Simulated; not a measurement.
# Charge states of F_i in VO₂F

An F interstitial, placed in a void with 6 neighbours (F_i) in VO₂F (Cc), in a supercell of 64 atoms, by PBEsol. Formation energies are given with chemical potentials of the pure elements. For F this is the F-rich limit, where the defect costs the least; other conditions shift all charge states alike. The solid line is the lowest formation energy, dotted lines continue each charge state, and the slope is the charge.

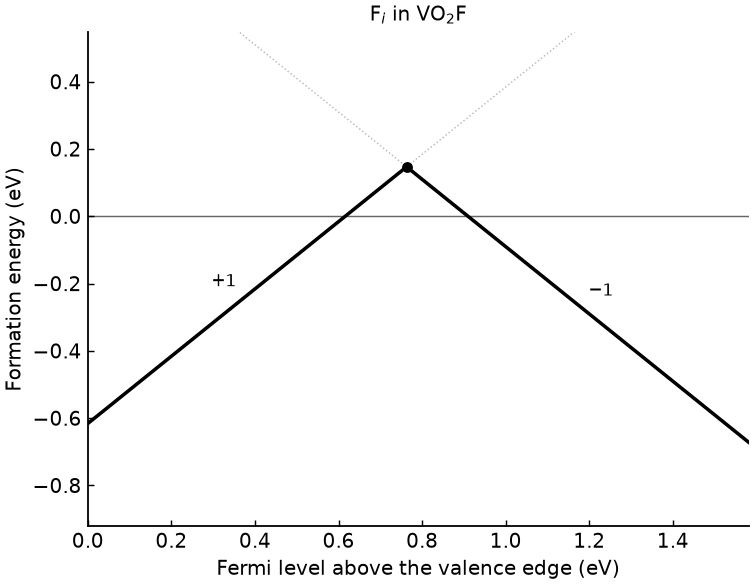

## Read from the plot

1. Which charge state is the lowest with the Fermi level 0.6 eV above the valence edge, and what does the defect cost there?
2. Where is the level ε(+1/−1)?

## Answers

1. +1, at −0.02 eV.
2. 0.76 eV above the valence edge, which is 0.82 eV below the conduction edge.

Where a line runs below zero the crystal would take up the defect until the Fermi level has moved. Charge states from +1 to −1 were run. Only this site was run; in some charge states another one may be lower. Charged states carry corrections for the periodic images and the potential's zero, of up to 0.12 eV. PBEsol gives a gap of 1.58 eV, probably less than the measured one, and it can misplace deep levels by several tenths of an eV. The host's structure is taken as given; whether VO₂F has it at room conditions isn't tested.

Unless a measurement is named, the values are calculated.

Wall times in the study that this comes from, which may hold more runs than are used here, all on 4 threads of Arm Neoverse V1, shared host:

| run | level | formula | atoms | charge | k-mesh | cutoff | runs | wall time |
| --- | --- | --- | --- | --- | --- | --- | --- | --- |
| relaxation of atoms | PBEsol | V16O32F17 | 65 | -1 | 1×1×1 | 420 eV | 1 | 9 min |
| relaxation of atoms | PBEsol, spin-polarised | V16O32F17 | 65 | 0 | 1×1×1 | 420 eV | 1 | 8.1 min |
| relaxation of atoms | PBEsol | V16O32F17 | 65 | +1 | 1×1×1 | 420 eV | 1 | 6.1 min |
| relaxation of atoms | PBEsol, spin-polarised | V16O32F17 | 65 | +1 | 1×1×1 | 420 eV | 1 | 15 min |
| relaxation of atoms and bands | PBEsol | VO2F | 8 | 0 | 2×2×2 | 420 eV | 1 | 24 s |
| SCF, from a saved state | PBEsol | V16O32F17 | 65 | -1 | 2×2×2 | 420 eV | 1 | 1.7 min |
| SCF, from a saved state | PBEsol, spin-polarised | V16O32F17 | 65 | 0 | 2×2×2 | 420 eV | 3 | 5.1 to 7 min each |
| SCF and fields at the nuclei, from a saved state | PBEsol, spin-polarised | V16O32F17 | 65 | 0 | 2×2×2 | 420 eV | 1 | 3.7 min |
| SCF, from a saved state | PBEsol | V16O32F17 | 65 | +1 | 2×2×2 | 420 eV | 1 | 1.7 min |
| SCF and fields at the nuclei, from a saved state | PBEsol, spin-polarised | V16O32F17 | 65 | +1 | 2×2×2 | 420 eV | 1 | 3.9 min |
| SCF and bands | PBEsol | VO2F | 8 | 0 | 4×4×4 | 420 eV | 1 | 19 s |
| place-levels (post-processing) | PBEsol | V16O32F17 | 65 | 0 | – | – | 1 | 0.47 s |

Each time is that of one step. Some steps read the files of earlier runs, which need not all be listed here.
